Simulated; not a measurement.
# Where Sr_Al puts its levels in the gap of SrAl2S4 (Cccm)

Charge states of Sr_Al in SrAl2S4 (Cccm), set against the band edges. Model: a cell of 56 host atoms with 1 Al taken out and 1 Sr put in.

Calculated with an electronic-structure code; place-levels on PBEsol runs: charge-transition levels and formation energies with image-charge correction and potential alignment at the atomic sites.

## 1. The starting structure

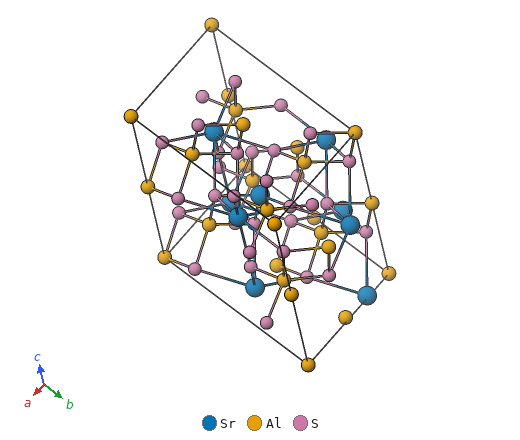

The cell as given, slightly off an axis (strontium blue, aluminium orange, sulfur pink). Bonds to atoms that aren't drawn are left out. Some periodic images of atoms are drawn too.

The cell holds 56 atoms: 9 Sr, 15 Al and 32 S. Its edges and angles: a = 14.695 Å, b = 11.978 Å, c = 11.937 Å, α = 75.8°, β = 52.2°, γ = 52.0°. It derives from SrAl2S4 (space group Cccm). Nearest the centre at fractional (0.619, 0.381, 0.620): Sr12 at 0.00 Å, S31 at 2.25 Å, S54 at 2.27 Å, S48 at 2.27 Å, S28 at 2.29 Å, Al14 at 2.95 Å, Al15 at 2.98 Å, S26 at 3.71 Å.

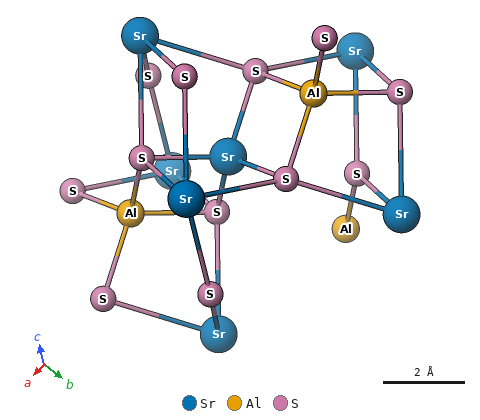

The atoms within 5 Å of the centre.

Screening for the image-charge correction: ε∞ = (5.15, 4.65, 4.64), ε0 = (9.32, 8.46, 7.92), from a response run on this crystal (DFPT, PBEsol) at that run's own cell.

The cell's shortest repeat is 11.8 Å.

## 2. What was run first

Levels follow from differences of total energies between charge states, each relaxed by itself.

Random displacements of about 0.05 Å break the site symmetry at the start, so that the relaxation can reach a distorted minimum if there is one. Forces are taken at one point at (¼, ¼, ¼). The cell holds 1 electron more than the neutral one, with a uniform background that keeps it neutral on the whole.

The sampling was tested on the host first: at the k-points planned (1x1x1 shifted 0.25 0.25 0.25) its energy lies 0.001 eV an atom from the dense-mesh value, under the bound of 0.02 eV set for this test; that bounds the host's error, not the defect's.

One of the inputs; charge, spin and start change from state to state.

File qm1.relax/input.yaml:

```yaml
crystal:
  lattice:
    - [0.0, 10.36681709, 10.41477452]
    - [5.91708563, 0.0, 10.41477452]
    - [5.91708563, 10.36681709, 0.0]
  atoms:
    - { symbol: Sr, position: [0.375, 0.875, 0.125] }
    - { symbol: Sr, position: [0.375, 0.875, 0.625] }
    - { symbol: Sr, position: [0.875, 0.375, 0.125] }
    - { symbol: Sr, position: [0.875, 0.375, 0.625] }
[... 1 atom line left out ...]
    - { symbol: Sr, position: [0.125, 0.625, 0.875] }
    - { symbol: Sr, position: [0.625, 0.125, 0.375] }
    - { symbol: Sr, position: [0.625, 0.125, 0.875] }
[... 3 atom lines left out ...]
    - { symbol: Sr, position: [0.61860939, 0.38139061, 0.61981368] }
[... 1 atom line left out ...]
    - { symbol: Al, position: [0.38139061, 0.61860939, 0.88018632] }
    - { symbol: Al, position: [0.88139061, 0.11860939, 0.38018632] }
[... 10 atom lines left out ...]
    - { symbol: S, position: [0.32363615, 0.67636385, 0.59106717] }
[... 1 atom line left out ...]
    - { symbol: S, position: [0.82363615, 0.17636385, 0.59106717] }
[... 1 atom line left out ...]
    - { symbol: S, position: [0.17636385, 0.82363615, 0.90893283] }
    - { symbol: S, position: [0.67636385, 0.32363615, 0.40893283] }
    - { symbol: S, position: [0.67636385, 0.32363615, 0.90893283] }
[... 10 atom lines left out ...]
    - { symbol: S, position: [0.91743096, 0.41743096, 0.33256904] }
[... 1 atom line left out ...]
    - { symbol: S, position: [0.08256904, 0.08256904, 0.16743096] }
[... 2 atom lines left out ...]
    - { symbol: S, position: [0.58256904, 0.58256904, 0.66743096] }
[... 3 atom lines left out ...]
    - { symbol: S, position: [0.58256904, 0.08256904, 0.66743096] }
[... 1 atom line left out ...]
    - { symbol: S, position: [0.41743096, 0.41743096, 0.83256904] }
    - { symbol: S, position: [0.91743096, 0.91743096, 0.33256904] }
    - { symbol: S, position: [0.91743096, 0.91743096, 0.83256904] }
  host:
    repeats: [1, 1, 1]
    atoms:
      - { symbol: Sr, position: [0.375, 0.875, 0.125] }
      - { symbol: Sr, position: [0.375, 0.875, 0.625] }
      # ... 54 more atoms of the perfect host
total_charge: -1
basis:
  ecutwfc: 420
  xc_grid: 2
hamiltonian:
  xc: pbesol
kpoints:
  mp_grid: { grid: [1, 1, 1], shift: [0.25, 0.25, 0.25] }
scf:
  occupations: { method: fixed }
  max_iter: 60
output:
  forces: true
  charged_corrections:
    epsilon: [5.15, 4.65, 4.64]
    static_epsilon: [9.32, 8.46, 7.92]
    defect_position: [0.618609, 0.381391, 0.619814]
relax:
  f_tol: 0.02
  max_steps: 80
  random_displacement: { amplitude: 0.05, seed: 6391 }
checkpoint:
  write: "../qm1.relax.run"
  compress: false
  write_wavefunctions: true
  write_every: 100000
```

Command:

```sh
> dft run input.yaml --threads 4 --pin off --max-ram 7536MiB --backend cpu --events-out ev --progress --plain --runs-dir out
```

Defect states can disperse in a cell of this size, so the energy is taken again at a 2×2×2 shifted mesh, on the relaxed structure.

The run of this state that the levels use, under PBEsol:

File qm1.point/input.yaml:

```yaml
crystal:
  checkpoint: "../qm1.relax.run"
  host: checkpoint
total_charge: -1
basis:
  ecutwfc: 420
  xc_grid: 2
hamiltonian:
  xc: pbesol
kpoints:
  mp_grid: { grid: [2, 2, 2], shift: [0.5, 0.5, 0.5] }
scf:
  occupations: { method: fermi_dirac, width: 0.01 }
  max_iter: 60
output:
  forces: true
  eigenvalues: true
  charged_corrections:
    epsilon: [5.15, 4.65, 4.64]
    static_epsilon: [9.32, 8.46, 7.92]
    defect_position: [0.618609, 0.381391, 0.619814]
  eigenstates: { localisation: true }
  populations: true
  band_densities: [{ bands: [v1, v1] }, { bands: [c1, c1] }]
  write_density: true
  write_potential: true
  volumetric_format: npy
checkpoint:
  read: "../qm1.relax.run"
  write: "../qm1.point.run"
  compress: false
  write_wavefunctions: false
  write_every: 100000
```

Relaxations under PBEsol at one point at (¼, ¼, ¼); times on 4 threads of Arm Neoverse V2, shared host:

| charge | moment (μB) | occupations | outcome | steps | largest displacement against the far atoms (Å) | time |
| --- | --- | --- | --- | --- | --- | --- |
| −1 | 0 | fixed | converged | 9 | 0.64 | 78 s |
| 0 | 1 | fixed | converged | 10 | 0.78 | 3.7 min |

Single points under PBEsol at a 2×2×2 shifted mesh; times on 4 threads of Arm Neoverse V2, shared host:

| charge | moment (μB) | occupations | outcome | time |
| --- | --- | --- | --- | --- |
| −1 | 0 | fermi-dirac | converged | 70 s |
| 0 | 1 | fermi-dirac | converged | 3 min |

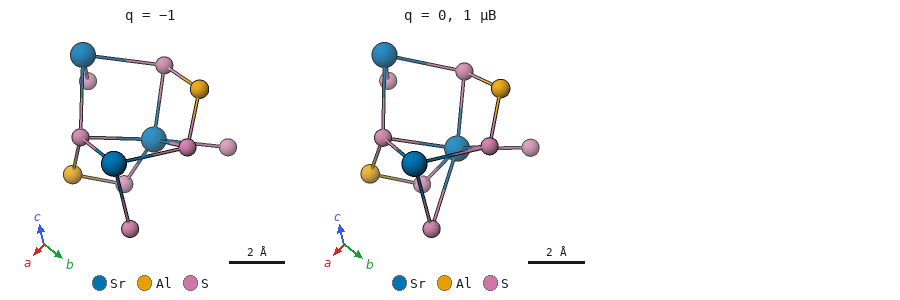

The structures near the centre after relaxation with PBEsol, by charge.

Distances (Å) from Sr12 to the nearest atoms after relaxation with PBEsol:

```csv
charge,moment (μB),1.,2.,3.,4.,5.,6.
−1,0,S 2.62,S 2.73,S 2.74,S 2.91,S 3.06,Al 3.08
0,1,S 2.66,S 2.69,S 2.81,S 2.91,S 3.04,Al 3.17
```

## 3. Placing the levels, PBEsol

A charged cell interacts with its images and the background, and its potential has another zero than the host's. place-levels removes the first by a point-charge model, screened by the static dielectric constant since the ions have relaxed around the charge, and the second by comparing potentials at atoms far from the defect.

The host is a run of the defect-free crystal in the same cutoffs, grids and k-points, so that basis and sampling errors cancel in part in the differences. Its band edges come from a run of the primitive cell that searches the zone for them. The host is run in a cell of 28 atoms on a matching mesh. Chemical potentials are energies per atom of Al (fcc) and Sr (fcc), run with the same functional and cutoff.

File levels.point.yaml:

```yaml
host:
  run: host.point.run
  levels_from: { run: edges.point.run }
states: [qm1.point.run, q0_M1.point.run]
geometry_from:
  qm1.point.run: qm1.relax.run
  q0_M1.point.run: q0_M1.relax.run
  host.point.run: host.relax.run
chemical_potentials:
  Al:
    energy: -524.553864
    dataset: <sha256 of the dataset>
  Sr:
    energy: -3492.215259
    dataset: "<sha256 of the dataset>"
epsilon: [5.15, 4.65, 4.64]
static_epsilon: [9.32, 8.46, 7.92]
vertical:
  - { from: qm1.point.run, to: qm1.point_neutral.run }
```

Command:

```sh
> dft place-levels levels.point.yaml -- --threads 4 --pin off --max-ram 7536MiB
```

Numbers of over 12 decimals in the logs are rounded to 6 here.

The log of the run:

```text
[... repeated set-up lines and file paths are left out, and long positions are rounded to six places ...]
(0/-1) 0.716 eV above the valence edge, 3.085 eV under the conduction edge
formation energy of charge 0: +1.353 eV with the Fermi level at the valence edge
formation energy of charge -1: +2.068 eV with the Fermi level at the valence edge
vertical -1 to 0: no energy, since no alignment is typed
  the change from vertical[0].from (qm1.point.run) to vertical[0].to (qm1.point_neutral.run): by its potential at epsilon [5.15, 4.65, 4.64] it stands at 0.689 0.308 0.775, with an rms radius of about 4.4 Å (2.0 1.9 3.4 Å across the planes of the cell's [...]
  edges by pbesol of host.levels_from (edges.point.run), its mesh sampled to repeats of 31.24 Å (the valence edge +0.086 eV and the conduction edge -0.172 eV from those of the host's own run), gap 3.800 eV; the host is sampled to repeats of 23.87 Å
  the defect's cells are sampled to repeats of 23.87 Å, like sampling
  charge 0: +0.000 eV for its dipole among its images, +0.000 omitted
  charge -1: -67690.9228 eV with its correction of +0.068 eV, at epsilon [9.32, 8.46, 7.92], aligned at sites: +0.1551 eV, mean over 19 atomic sites at or beyond 5.92 Å from the host's site at [0.6187, 0.3811, 0.6199] by the defect at [0.6186, 0.3814, [...]
  of states[1] (q0_M1.point.run): its displacements don't fall off away from the defect: farther atoms stand 0.038 Å off the host's places. [...]
  of states[0] (qm1.point.run): it parts from the run at its places by a charge that spreads by about 3.4 Å along one vector (1.6 Å or more is wide), by its potential at epsilon [5.15, 4.65, 4.64], taken for that of held ions (one typed too small widens it), [...]
  of vertical[0].from (qm1.point.run): its displacements don't fall off away from the defect: farther atoms stand 0.035 Å off the host's places. [...]
  vertical[0].to (qm1.point_neutral.run): levels filled in part (TS 0.002 eV): its energy is of no whole electron's
  of vertical[0].to (qm1.point_neutral.run): its displacements don't fall off away from the defect: farther atoms stand 0.035 Å off the host's places. [...]
```

Elapsed: 0.19 s, on 4 threads of Arm Neoverse V2, shared host.

Levels between the charges placed, in eV above the valence top:

```csv
,gap (eV),(0/−1)
PBEsol,3.80,0.72
```

Corrections by state:

```
charge  moment (μB)  image terms and alignment (eV)  band filling (eV)                               ε used  over the lowest of its charge, as the program ranks them, band filling apart (eV)
     0          1.0                           0.000                  -                                    -                                                                              0.000
    −1          0.0                           0.068                  -  principal values (7.92, 8.46, 9.32)                                                                              0.000
```

The charged structures listed were also run neutral, and place-levels reads from each pair, by the potential or the spins, how wide the charge is by which they differ; that can be the carrier of either run.

```csv
charge,rms radius (Å),spread where it is widest against the cell (Å),wide from (Å),reading
−1,4.4,3.43,1.60,wide
```

The neutral runs of these pairs need not share the spin of the lowest neutral state, and very wide values only mean spread over the cell.

From the program's caveats on the states, each cut to its opening words:

- charge 0 (1 μB): its displacements don't fall off away from the defect: farther atoms stand 0.038 Å off the host's places
- charge −1: it parts from the run at its places by a charge that spreads by about 3.4 Å along one vector (1.6 Å or more is wide), by its potential at epsilon [5.15, 4.65, [...]
- charge −1: its displacements don't fall off away from the defect: farther atoms stand 0.035 Å off the host's places

Chemical potentials of the elements' reference phases, run alike. Formation energies (elemental references), with the Fermi level at the valence top and at the conduction bottom (gap 3.80 eV):

```
charge  at valence top (eV)  at conduction bottom (eV)  correction included (eV)
     0                 1.35                       1.35                      0.00
    −1                 2.07                      -1.73                      0.07
```

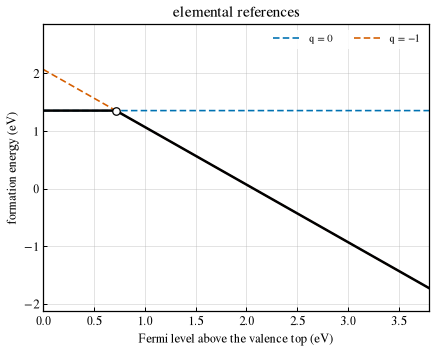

Formation energy against Fermi level; the thick line follows the lowest charge state and circles mark the transition levels.

Charge transition levels, in eV, zero at the valence-band top of the host:

```csv
,conduction bottom,valence top
Sr_Al,3.80,0.00
```

```
        level  energy (eV)
Sr_Al  (0/−1)         0.72
```

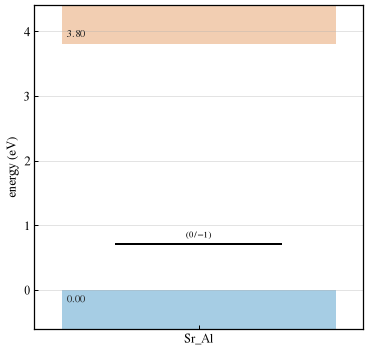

Charge transition levels. Shaded: valence and conduction bands.

## 4. The same at the relaxations' own k-points

The relaxations' own energies give the levels at their sampling, for comparison.

File levels.relax_mesh.yaml:

```yaml
host:
  run: host.relax.run
  levels_from: { run: edges.relax.run }
states: [qm1.relax.run, q0_M1.relax.run]
chemical_potentials:
  Al:
    energy: -524.553864
    dataset: <sha256 of the dataset>
  Sr:
    energy: -3492.215259
    dataset: "<sha256 of the dataset>"
```

Command:

```sh
> dft place-levels levels.relax_mesh.yaml -- --threads 4 --pin off --max-ram 7536MiB
```

The log of the run:

```text
(0/-1) 0.705 eV above the valence edge, 3.095 eV under the conduction edge
formation energy of charge 0: +1.357 eV with the Fermi level at the valence edge
formation energy of charge -1: +2.062 eV with the Fermi level at the valence edge
  edges by pbesol of host.levels_from (edges.relax.run), its mesh sampled to repeats of 31.24 Å (the valence edge +0.116 eV and the conduction edge -0.173 eV from those of the host's own run), gap 3.800 eV; the host is sampled to repeats of 11.94 Å
[... the lines on each state left out ...]
```

The job ended after 0.09 s (4 threads).

Levels between neighbouring charges, in eV above the valence top:

```csv
,gap (eV),(0/−1)
"one point at (¼, ¼, ¼)",3.80,0.71
a 2×2×2 shifted mesh,3.80,0.72
```

Going from one point at (¼, ¼, ¼) to a 2×2×2 shifted mesh moves the levels that carry no band-filling term by up to 0.01 eV and formation energies against the elements by up to 0.01 eV.

## 5. Another choice

In this try the input is made faulty on purpose, to show what that does.

Another version of the file is tried.

levels.try0.yaml is levels.point.yaml with these lines changed:

```diff
-  Al:
-    energy: -524.553864
-    dataset: <sha256 of the dataset>
-  Sr:
-    energy: -3492.215259
-    dataset: "<sha256 of the dataset>"
+  Al: -524.553864
+  Sr: -3492.215259
```

Command:

```sh
> dft place-levels levels.try0.yaml -- --threads 4 --pin off --max-ram 7536MiB
```

The log of the run:

```text
Error: YAML parse error: error: line 10 column 3: chemical_potentials.Al: expected a mapping of `energy` and `dataset` (the content sha256 that the runs behind the energy print of the element's pseudopotential file), got a number
  --> <input>:10:3
   |
 8 |   host.point.run: host.relax.run
 9 | chemical_potentials:
10 |   Al: -524.553864
   |   ^ chemical_potentials.Al: expected a mapping of `energy` and `dataset` (the content sha256 that the runs behind the energy print of the element's pseudopotential file), got a number
11 |   Sr: -3492.215259
12 | epsilon: [5.15, 4.65, 4.64]
   |
```

The change: chemical potentials as bare numbers.

The command refused this file.

## 6. Summary of results

```json
{
  "gap of the host": "3.80 eV (PBEsol)",
  "level (0/minus 1)": "0.72 eV above the valence top",
  "lowest of the charges placed, just above the valence top (0.02 eV)": "0",
  "lowest of the charges placed, just below the conduction bottom (0.02 eV)": "−1",
  "lowest formation energy at mid-gap of the charges run, elemental references": "0.17 eV"
}
```

**Reading.** Of the charges placed (−1 and 0), the lowest changes at 0.72 eV (0/−1) above the valence top, in a gap of 3.80 eV. Charges above 0 and below −1 were not placed, so these runs say nothing of levels that involve them. States placed: 0 at 1 μB; −1 at 0 μB. Other spin states or structures, where not listed, weren't placed. Going from one point at (¼, ¼, ¼) to a 2×2×2 shifted mesh moves the levels that carry no band-filling term by up to 0.01 eV and formation energies against the elements by up to 0.01 eV. Keep in mind: PBEsol makes the gap too small and tends to spread out bound carriers.

[Logs are printed without paths, hosts, clocks, repeated set-up lines and the standing remarks that a program may print on its own settings, such as how far it seeks lower states.]

[Hosts, paths, dates, database ids (printed as entryN), source tags and the programs' standing remarks are cut or masked in the printed files.]

[Where a table of states has a column of steps, it counts the stored structures, which are thinned; the runs took as many ionic steps or more.]

[A defect's name tells the site on which it was built; relaxed atoms can leave that site.]

[For some hosts the program warned that the k-mesh of the response run may be too coarse for force constants and the static dielectric constant; such warnings are not shown here.]
